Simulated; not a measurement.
# How the valence spectrum of CuAu₃ changes with photon energy

CuAu₃, cubic, space group Pm3̄m (No. 221), with a = 3.980 Å. Calculated with the LDA functional (a plane-wave cutoff of 420 eV and 8 × 8 × 8 k-points); the density of states was taken on 12 × 12 × 12 k-points. Each shell's density of states is weighted with its atomic cross section and its angular factor (unpolarised light, analyser at 90°) and broadened (Gaussian of 0.35 eV, Lorentzian of 0.05 eV growing by 0.05 eV per eV of depth).

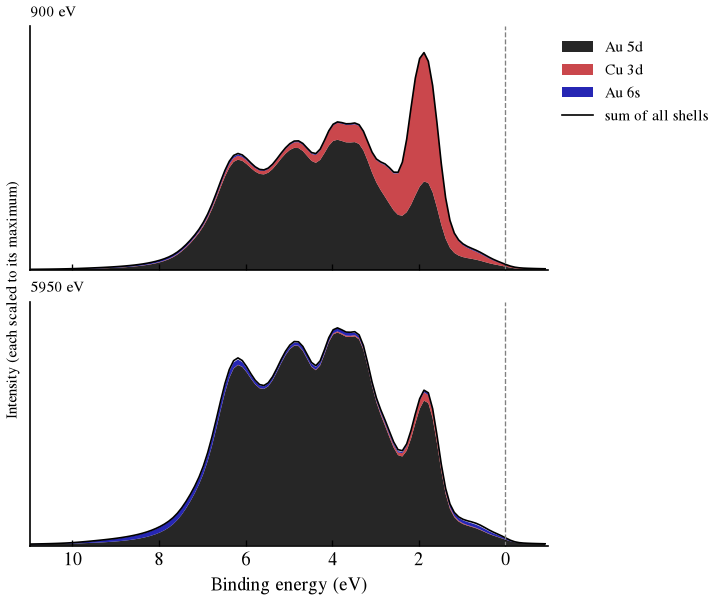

At 900 eV the plotted intensity is mainly Au 5d (77 %) with Cu 3d (22 %). At 5950 eV the plotted intensity is nearly all Au 5d (95 %). The share of Au 5d grows the most on going to the higher photon energy. Between 900 and 5950 eV the cross section per electron falls by a factor of 1200 for Cu 3d and of 56 for Au 5d.

Kohn–Sham levels stand in for ionisation energies here, which is an approximation. Spin–orbit coupling is left out; it splits the Au 5d level in two, over 1 eV apart.

The run (SCF, states at listed k-points, bands and DOS, LDA, CuAu3, 4 atoms, k-mesh 8×8×8, cutoff 420 eV, dense mesh 12×12×12) took 4.6 s on 4 threads of Intel Xeon Platinum 8488C (Sapphire Rapids), shared host.
